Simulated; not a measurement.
# Band structure of Mg₂Ge under strain

Mg₂Ge in the cubic space group Fm3̄m, a = 6.378 Å. Computed with PBE (a plane-wave cutoff of 420 eV and 10 × 10 × 10 k-points). Changes of the cell edges count from the unstrained cell. Each panel has its zero at its own valence-band top.

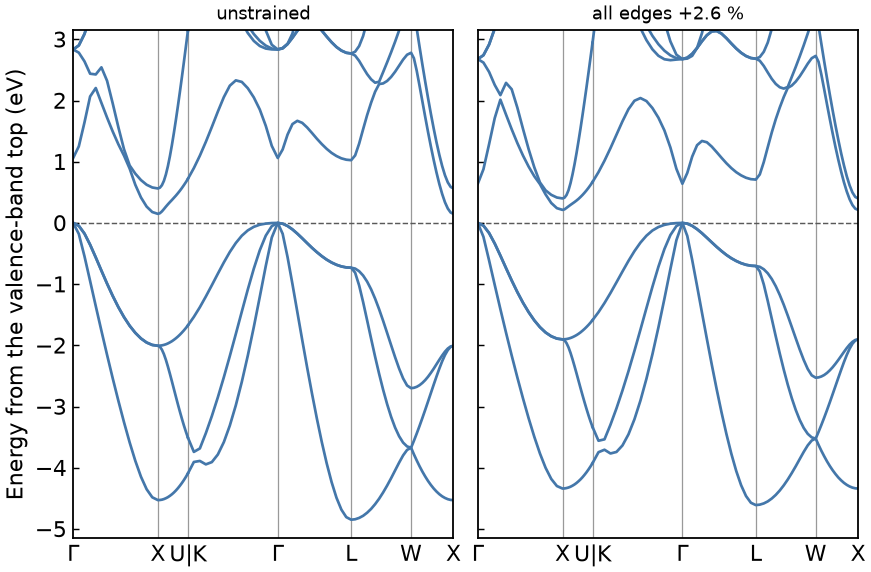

| cell | gap on the path (eV) | smallest vertical gap (eV) | valence top | conduction bottom |
| --- | --- | --- | --- | --- |
| unstrained | 0.15 | 1.06 | Γ | X |
| all edges +2.6 % | 0.21 | 0.64 | Γ | X |

The gap on this path is largest at all edges +2.6 %, 0.21 eV, and smallest in the unstrained cell, 0.15 eV. PBE as a rule gives too small a gap, so the measured one is probably larger. The run leaves out spin–orbit coupling, which splits some of these bands by up to a few tenths of an eV.

Measured cost of the runs behind these results (SCF, bands and DOS, PBE, Mg2Ge, 3 atoms, k-mesh 10×10×10, cutoff 420 eV), all on 4 threads of Arm Neoverse N1, shared host:

| dense mesh | wall time |
| --- | --- |
| 18×18×18 | 12 s |
| 16×16×16 | 8.4 s |
